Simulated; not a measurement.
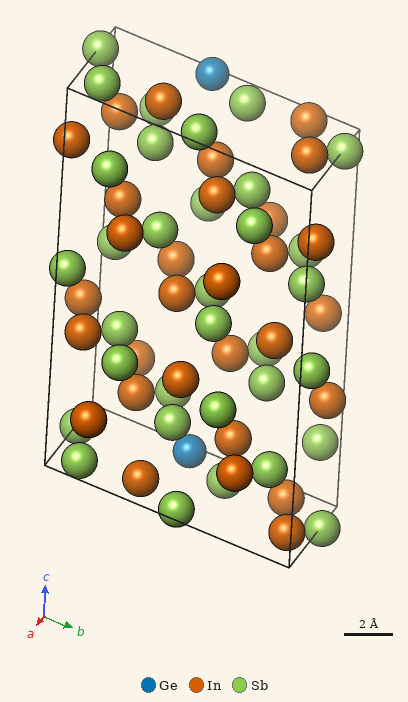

Fig. 1: The structure (spheres-only view of the cell of the calculation, seen slightly off an axis).

# Run report: In$_{23}$GeSb$_{24}$ (charge +1), single-point calculation (part 1 of 2)

System: In$_{23}$GeSb$_{24}$ (defect cell, 48 atoms in the cell, total charge +1).
Method: DFT PBE, scalar-relativistic, plane waves, PAW, spin-polarised.

The structure derives from a Materials Project entry.

## The input
```yaml
crystal:
  lattice:
    - [0.0, 8.005246, 7.616298]
    - [0.0, -8.005246, 7.616298]
    - [13.875285, 0.0, -7.616298]
  atoms:
    - { symbol: Ge, position: [0.0785127326, 0.4128366598, 0.0001544409], spin: 0.2 }
    - { symbol: In, position: [0.575269436, 0.9080644675, 4.6698e-05] }
    - { symbol: In, position: [0.4087117422, 0.2434460983, 0.1631738621] }
    - { symbol: In, position: [0.9123729192, 0.7450128918, 0.1674266276] }
    - { symbol: In, position: [0.742699039, 0.0758347727, 0.3322626697] }
    - { symbol: In, position: [0.2418871439, 0.5799279113, 0.3313366444] }
    - { symbol: In, position: [0.0765384083, 0.912561518, 0.5012027559] }
    - { symbol: In, position: [0.5754587344, 0.4113942713, 0.498865765] }
    - { symbol: In, position: [0.4106067017, 0.7436194111, 0.6680443319] }
    - { symbol: In, position: [0.9106135553, 0.2487126437, 0.6688316922] }
    - { symbol: In, position: [0.7449499151, 0.5776317618, 0.8326206976] }
    - { symbol: In, position: [0.24564855, 0.0801739311, 0.8368762185] }
    - { symbol: In, position: [0.6674646936, 0.3276463047, 5.78298e-05] }
    - { symbol: In, position: [0.155995588, 0.8228540171, -1.56616e-05] }
    - { symbol: In, position: [0.9948479438, 0.1636693337, 0.1648315367] }
    - { symbol: In, position: [0.4929945344, 0.6566888177, 0.1669794204] }
    - { symbol: In, position: [0.3298019569, 0.9955304294, 0.3337930291] }
    - { symbol: In, position: [0.8287455663, 0.4921687748, 0.3336292358] }
    - { symbol: In, position: [0.6635890563, 0.8281301049, 0.5011822501] }
    - { symbol: In, position: [0.1626427763, 0.3270484672, 0.4989614499] }
    - { symbol: In, position: [0.9960644722, 0.6617526071, 0.6663082268] }
    - { symbol: In, position: [0.4951722406, 0.1585011473, 0.6664440935] }
    - { symbol: In, position: [0.3258530599, 0.489534668, 0.8331518742] }
    - { symbol: In, position: [0.8303965865, 0.9991540921, 0.8352440192] }
    - { symbol: Sb, position: [0.7611915987, 0.0955837453, -3.0554e-05] }
    - { symbol: Sb, position: [0.2572522219, 0.5911428275, 0.0001478154], spin: 0.2 }
    - { symbol: Sb, position: [0.0967025229, 0.9350706141, 0.1682041105] }
    - { symbol: Sb, position: [0.598299767, 0.4292604342, 0.1652683993] }
    - { symbol: Sb, position: [0.4310813716, 0.7662557332, 0.3342802639] }
    - { symbol: Sb, position: [0.9304170711, 0.2627457364, 0.3321979314] }
    - { symbol: Sb, position: [0.7633571476, 0.5977784723, 0.5000546886] }
    - { symbol: Sb, position: [0.263314528, 0.0977247273, 0.5000303568] }
    - { symbol: Sb, position: [0.0968239452, 0.4319836744, 0.6657694034] }
    - { symbol: Sb, position: [0.5983134105, 0.9305850148, 0.6680252679] }
    - { symbol: Sb, position: [0.4330950708, 0.2639603275, 0.8348065444] }
    - { symbol: Sb, position: [0.9284413908, 0.7669542775, 0.8318411759] }
    - { symbol: Sb, position: [0.3454431304, 0.007318319, 5.84103e-05] }
    - { symbol: Sb, position: [0.8607867048, 0.5117197263, 2.58266e-05], spin: 0.2 }
    - { symbol: Sb, position: [0.6801019614, 0.8417096042, 0.1655721389] }
    - { symbol: Sb, position: [0.178531466, 0.3510413261, 0.1594379169], spin: 0.2 }
    - { symbol: Sb, position: [0.013872554, 0.6808665208, 0.3342155393] }
    - { symbol: Sb, position: [0.5142933543, 0.1811920099, 0.3314298524] }
    - { symbol: Sb, position: [0.3469320375, 0.5146385703, 0.4978914437] }
    - { symbol: Sb, position: [0.8490217162, 0.0167903556, 0.5023208227] }
    - { symbol: Sb, position: [0.6796680386, 0.3466594165, 0.6658418274] }
    - { symbol: Sb, position: [0.1829165437, 0.8497229161, 0.6686001745] }
    - { symbol: Sb, position: [0.019551837, 0.1919857855, 0.8408072166], spin: 0.2 }
    - { symbol: Sb, position: [0.5144804119, 0.6759733818, 0.8346619811] }
magnetization:
  spin_polarized: true
total_charge: 1
basis:
  ecutwfc: 420
  fft_grid_basis: typed
kpoints:
  mp_grid: { grid: [1, 1, 1] }
hamiltonian:
  xc: pbe
  pseudopotentials: { kind: paw }
scf:
  occupations: { method: gaussian, width: 0.05 }
output:
  forces: true
  stress: false
  eigenvalues: true
  bader: true
  write_density: true
  volumetric_format: npy
  populations: true
```

Machine: 8 threads of Arm Neoverse N1, 98 GiB of memory available, shared host.

Run as:
```bash
dft run input.yaml --threads 8 --pin off --max-ram 16384MiB --backend cpu --events-out ev --progress --plain --runs-dir out
```

## The program's output
```
Engine: dft, aarch64-unknown-linux-gnu
Pseudopotentials: kind: paw
Pseudopotential: Ge, paw, valence charge 14, recommended cutoff 420 eV (normal), Ge.paw
Pseudopotential: In, paw, valence charge 13, recommended cutoff 420 eV (normal), In.paw
Pseudopotential: Sb, paw, valence charge 15, recommended cutoff 420 eV (normal), Sb.paw
Functional definition: PBE
  parameter kappa = 0.804
  parameter beta = 0.06672455060314922
  exchange = pbe_x(kappa = kappa, mu = beta*pi^2/3)
  correlation = pbe_c(beta = beta)
Crystal: 48 atoms, lattice volume = 1691.962 Å³
Basis set: ecut = 420 eV, 33113 PW (Γ), exchange–correlation on 150×150×216 points (8 copies of the dense FFT grid, shifted against one another)
Bands: 404, of which v1, the nominal top of the filled ones, is band 336 counted from 1 (335 counted from 0)
Symmetry: 1 space group operations
Space group: P1 (ITA 1), of the structure as read, at distance tolerance 1.2e-4 Å
Magnetic group: BNS 1.1 (UNI 1), of the structure as read, at distance tolerance 1.2e-4 Å
k-points: 1
Non-local potential: Ge, projectors of the file, l = 0: 2, l = 1: 2, l = 2: 3, l = 3: 1
Non-local potential: In, projectors of the file, l = 0: 2, l = 1: 2, l = 2: 2, l = 3: 2
Non-local potential: Sb, projectors of the file, l = 0: 2, l = 1: 2, l = 2: 2, l = 3: 2
PAW form: soft (Blöchl's): semilocal exchange-correlation on the pseudo side does not see the compensation charge
PAW one-centre angular grid: Ge, 590 points (default); XC on 64 Gauss nodes
PAW one-centre angular grid: In, 590 points (default); XC on 64 Gauss nodes
PAW one-centre angular grid: Sb, 590 points (default); XC on 64 Gauss nodes
Initial density: superposition of atomic densities (chi_scale 0.1, normalization cell)
Starting moments: Σ|m| = 1 μB on 5 of 48 sites
Initial wavefunctions: pseudopotential atomic-orbital guess
Functional: x = pbe(κ = 0.804, μ = 0.2195149727645171), c = pbe(β = 0.06672455060314922)
iter 1 solved again at ethr=1.55e-3 eV; its pass at ethr=3.10e-3 eV (dr2=1.04e1 eV) is discarded
SCF iter   1: F=—  HF=-288686.382006 eV  |F-HF|=—  |Δ(HF+E_count)|=         —  Δρ=1.16e-2 (↑1.11e-2 ↓1.16e-2)  dr2=1.04e1  dr2_m=2.00e-1  M=0.134 μB ∫|m|=0.176 μB  β_m=0.30  ethr=1.55e-3  ⟨swp⟩=3.0  Hψ=4088  notcnv=0
preconditioner: auto → Resta (q_TF=auto, 2.339 Å⁻¹)  ε∞=3.1  [insulator: Δε(μ)=0.053 eV  Ē_g=12.720 eV  σ=0.050 eV  W_gap=0.55  n_scr=362 (ndim 8)  ℏωp=18.5 eV  f_vac=0.038  D(μ)=30.83/eV (n_scr^D=172)  ε∞_Penn≈3.1]
spin=Collinear: Resta preconditioning applied to the charge; magnetization (m = ρ↑ − ρ↓) channel mixes plain (no charge-response kernel on spin).
SCF iter   2: F=—  HF=-288685.163757 eV  |F-HF|=—  |Δ(HF+E_count)|=    1.22e0  Δρ=8.62e-3 (↑8.30e-3 ↓8.62e-3)  dr2=5.28e0  dr2_m=9.95e-2  M=0.125 μB ∫|m|=0.160 μB  β_m=0.30  ethr=1.55e-3  ⟨swp⟩=2.0  Hψ=942  notcnv=0
preconditioner: auto → Kerker (q_TF=auto, 2.339 Å⁻¹)  [metal: Δε(μ)=0.043 eV  Ē_g=12.836 eV  σ=0.050 eV  W_gap=0.46  n_scr=362 (ndim 8)  ℏωp=18.5 eV  f_vac=0.045  D(μ)=35.09/eV (n_scr^D=204)]
spin=Collinear: Kerker preconditioning applied to the charge; magnetization (m = ρ↑ − ρ↓) channel mixes plain (no charge-response kernel on spin).
SCF iter   3: F=—  HF=-288684.548931 eV  |F-HF|=—  |Δ(HF+E_count)|=   6.15e-1  Δρ=3.29e-3 (↑3.15e-3 ↓3.29e-3)  dr2=9.03e-1  dr2_m=4.95e-2  M=0.126 μB ∫|m|=0.153 μB  β_m=0.30  ethr=7.86e-4  ⟨swp⟩=4.0  Hψ=1498  notcnv=0
SCF iter   4: F=—  HF=-288684.452134 eV  |F-HF|=—  |Δ(HF+E_count)|=   9.68e-2  Δρ=1.77e-3 (↑1.64e-3 ↓1.77e-3)  dr2=2.31e-1  dr2_m=2.46e-2  M=0.113 μB ∫|m|=0.137 μB  β_m=0.30  ethr=1.34e-4  ⟨swp⟩=2.0  Hψ=1366  notcnv=0  defer=122
SCF iter   5: F=—  HF=-288684.458951 eV  |F-HF|=—  |Δ(HF+E_count)|=   6.82e-3  Δρ=1.29e-3 (↑1.24e-3 ↓1.29e-3)  dr2=1.23e-1  dr2_m=1.23e-2  M=0.104 μB ∫|m|=0.125 μB  β_m=0.30  ethr=3.44e-5  ⟨swp⟩=1.0  Hψ=686  notcnv=0  defer=122
SCF iter   6: F=—  HF=-288684.475215 eV  |F-HF|=—  |Δ(HF+E_count)|=   1.63e-2  Δρ=7.52e-4 (↑7.43e-4 ↓7.52e-4)  dr2=2.22e-2  dr2_m=6.10e-3  M=0.096 μB ∫|m|=0.113 μB  β_m=0.30  ethr=1.83e-5  ⟨swp⟩=2.0  Hψ=1122  notcnv=0  defer=122
SCF iter   7: F=—  HF=-288684.481002 eV  |F-HF|=—  |Δ(HF+E_count)|=   5.79e-3  Δρ=5.29e-4 (↑5.29e-4 ↓5.28e-4)  dr2=1.20e-2  dr2_m=3.04e-3  M=0.088 μB ∫|m|=0.104 μB  β_m=0.30  ethr=3.31e-6  ⟨swp⟩=2.0  Hψ=787  notcnv=0  defer=122
Mixer restart at iter 7: flushing history
spin-set hold released at iteration 7 (site moments contracting): the magnetisation degrees of freedom join the quasi-Newton model from the next iteration; the mixer history was flushed
SCF iter   8: F=—  HF=-288684.482105 eV  |F-HF|=—  |Δ(HF+E_count)|=   1.10e-3  Δρ=3.85e-4 (↑3.83e-4 ↓3.85e-4)  dr2=9.49e-3  dr2_m=1.52e-3  M=0.082 μB ∫|m|=0.096 μB  β_m=0.65  ethr=1.78e-6  ⟨swp⟩=1.0  Hψ=686  notcnv=0  defer=122
SCF iter   9: F=—  HF=-288684.485000 eV  |F-HF|=—  |Δ(HF+E_count)|=   2.89e-3  Δρ=6.72e-5 (↑6.62e-5 ↓6.72e-5)  dr2=3.58e-3  dr2_m=7.84e-6  M=0.056 μB ∫|m|=0.064 μB  β_m=0.82  ethr=1.41e-6  ⟨swp⟩=2.0  Hψ=877  notcnv=0  defer=122
SCF iter  10: F=—  HF=-288684.485810 eV  |F-HF|=—  |Δ(HF+E_count)|=   8.10e-4  Δρ=3.50e-5 (↑3.49e-5 ↓3.50e-5)  dr2=1.32e-3  dr2_m=9.35e-7  M=0.034 μB ∫|m|=0.039 μB  β_m=0.89  ethr=5.32e-7  ⟨swp⟩=2.0  Hψ=830  notcnv=0  defer=122
SCF iter  11: F=—  HF=-288684.485893 eV  |F-HF|=—  |Δ(HF+E_count)|=   8.30e-5  Δρ=1.98e-5 (↑1.83e-5 ↓1.98e-5)  dr2=1.27e-4  dr2_m=3.49e-7  M=0.009 μB ∫|m|=0.011 μB  β_m=0.93  ethr=1.97e-7  ⟨swp⟩=2.0  Hψ=1120  notcnv=0  defer=122
SCF iter  12: F=—  HF=-288684.485897 eV  |F-HF|=—  |Δ(HF+E_count)|=   3.46e-6  Δρ=1.12e-5 (↑1.12e-5 ↓1.09e-5)  dr2=2.90e-5  dr2_m=1.35e-8  M=0.004 μB ∫|m|=0.005 μB  β_m=0.81  ethr=1.89e-8  ⟨swp⟩=2.0  Hψ=1120  notcnv=0  defer=122
SCF iter  13: F=—  HF=-288684.486835 eV  |F-HF|=—  |Δ(HF+E_count)|=   9.39e-4  Δρ=6.28e-6 (↑6.28e-6 ↓5.82e-6)  dr2=1.26e-5  dr2_m=8.99e-9  M=0.003 μB ∫|m|=0.003 μB  β_m=0.83  ethr=4.31e-9  ⟨swp⟩=2.0  Hψ=1238  notcnv=0  defer=122
SCF iter  14: F=—  HF=-288684.486845 eV  |F-HF|=—  |Δ(HF+E_count)|=   9.25e-6  Δρ=3.45e-6 (↑3.45e-6 ↓3.39e-6)  dr2=3.86e-6  dr2_m=3.12e-9  M=0.002 μB ∫|m|=0.002 μB  β_m=0.91  ethr=1.87e-9  ⟨swp⟩=2.0  Hψ=1120  notcnv=0  defer=122
SCF iter  15: F=—  HF=-288684.486848 eV  |F-HF|=—  |Δ(HF+E_count)|=   2.96e-6  Δρ=8.79e-7 (↑8.79e-7 ↓8.68e-7)  dr2=1.67e-7  dr2_m=1.60e-10  M=0.000 μB ∫|m|=0.000 μB  β_m=0.96  ethr=5.75e-10  ⟨swp⟩=2.0  Hψ=1120  notcnv=0  defer=122
SCF iter  16: F=-288684.486848 eV  HF=-288684.486848 eV  |F-HF|=2.97e-9  |Δ(HF+E_count)|=   5.49e-8  Δρ=3.59e-7 (↑3.59e-7 ↓3.55e-7)  dr2=3.12e-8  dr2_m=1.19e-11  M=0.000 μB ∫|m|=0.000 μB  ethr=1.49e-11  ⟨swp⟩=12.0  Hψ=3866  notcnv=0
SCF 1 converged in 16 iterations: F = -288684.486848 eV  dr2 = 3.12e-8
  greatest PAW one-centre occupation: 0.998 electrons in one spin orbital (limit 2), on the Ge atom at site 0 (counted from 0), in its partial waves of l = 2
```

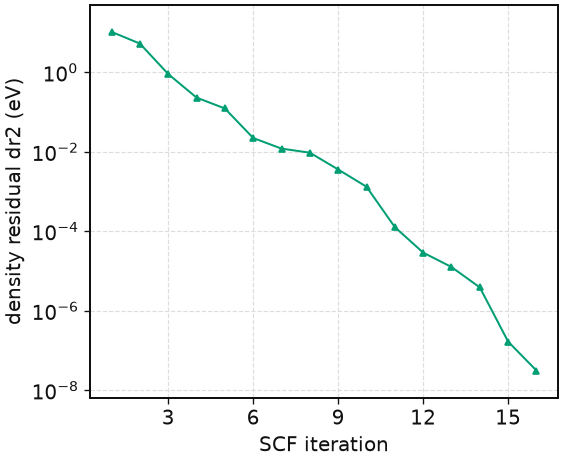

Fig. 2: Convergence of the self-consistent field: density residual dr2 against the SCF iteration. The residual falls at every step.

```
WARN: the starting moments were not kept: the SCF closed with an absolute magnetisation of 1.4e-4 μB, where they sum to 1 μB in size (5 sites). That is at most 0.1 of that sum. Measured as dr2_m measures the in/out step, that magnetisation stands 9.6e-11 eV from none, at or under the dr2_threshold of 1.0e-7 eV: it is no larger than a step whose dr2_m would equal this threshold. The system may hold no moment; this SCF shows only that its start led to no more than that. To try another start: raise the starting moments (crystal.atoms[].spin, magnetization.per_species, magnetization.initial_magnetization, or on a non-collinear deck that types none of these the spinor_matrix: blocks that start its atoms; where the total moment is fixed, keep their sum and leave initial_magnetization as it is; typed ones take the place of any that the run laid by itself, positive ones on a crystal's lanthanoids without a Hubbard term where scf.initial_density.shell_occupations: [] is typed) or, if the notice of its spin-set hold's release reads "site moments contracting" or "site moments show no strong build", lengthen the hold (scf.mixing.spin_hold: { on: { confirm: 4 } }). Each may lead to a state that holds a moment. A second SCF, from the converged charge density, with the starting moments and any scf.initial_density.shell_occupations laid on it anew, would have followed, and was not run: the deck does not ask for one (magnetization.retry_lost_moments is false, the default). To let it run, set magnetization.retry_lost_moments: true and run the deck again, where that key's refused combinations let it; where memory then withholds it, that run's warning says so.
SCF converged after 16 iterations
Magnetization: 0.0001 μB (336.0001 up, 335.9999 down)
Absolute magnetization: 0.0001 μB (∫|ρ↑−ρ↓|, with the PAW one-centre terms)
Spin contamination: 0.0000 ħ² per cell (⟨S²⟩ above its minimum at these occupations)
Per-site moments (μB) at R_I (Å): [(-2.092881586783689e-7, 1.110029486401315), (1.9837001965866585e-7, 1.1615415583028748), (1.8232716840305638e-7, 1.172957210536388), (1.6932386714342458e-7, 1.1647593728693981), (1.4402891352718145e-7, 1.1671187718488472), (1.664230063691085e-7, 1.1605692659634068), (2.4522178110513793e-7, 1.1631320604083357), (2.4028043480002857e-7, 1.1631037740441412), (1.45961004520345e-7, 1.167133670371258), (1.6176857306260665e-7, 1.1604499125904053), (1.6956332063073048e-7, 1.1647977099049625), (1.8265770515587946e-7, 1.1729354042210414), (2.686966704865476e-7, 1.1601786392037052), (2.778025819033297e-7, 1.173598170632699), (2.701746578140827e-7, 1.1654285978346337), (2.165026628413463e-7, 1.1620841901245604), (3.042283027428016e-7, 1.1637930895155721), (3.3811500687484035e-7, 1.163157181404094), (2.8760634193503213e-7, 1.1635279232884785), (2.854086558001934e-7, 1.1634330558840609), (3.058806773701799e-7, 1.1637012758376883), (3.405725603645303e-7, 1.1630864473803406), (2.2404045723409622e-7, 1.1619058157943478), (2.7151887381032405e-7, 1.1654884523304636), (2.429130356674246e-6, 1.1601786392037052), (2.503174511220396e-6, 1.1217602546107999), (2.746371150961738e-6, 1.1654285978346337), (2.708382168193474e-6, 1.1620841901245604), (2.7195735756738085e-6, 1.1637930895155721), (2.6923627000888826e-6, 1.163157181404094), (2.9229139043508068e-6, 1.1635279232884785), (2.91629341196862e-6, 1.1634330558840609), (2.7060414623072378e-6, 1.1637012758376883), (2.6882532472421376e-6, 1.1630864473803406), (2.70295910686337e-6, 1.1619058157943478), (2.744259134124813e-6, 1.1654884523304636), (2.691645696804335e-6, 1.1615415583028748), (2.3461270469113214e-6, 1.110029486401315), (2.473603047453159e-6, 1.1647593728693981), (2.2577082436626156e-6, 1.1230806118295598), (2.7393910556592185e-6, 1.1605692659634068), (2.689184650158044e-6, 1.1671187718488472), (2.5504901245149034e-6, 1.1631037740441412), (2.5473086748139115e-6, 1.1631320604083357), (2.753194813580938e-6, 1.1604499125904053), (2.690696735051643e-6, 1.167133670371258), (2.246446169662244e-6, 1.1228640625320314), (2.478021609725791e-6, 1.1647977099049625)]
Free energy (F): -288684.486848 eV
Harris-Foulkes:  -288684.486848 eV  (|F-HF|=2.97e-9)
Internal energy: -288684.435546 eV  (E = F + TS)
E sigma→0 (E₀):  -288684.461197 eV
```

Run time: the run behind this (48 atoms in its input) needed 2.5 min of wall time on 8 threads of Arm Neoverse N1. The machine was shared, and the program was a development build.
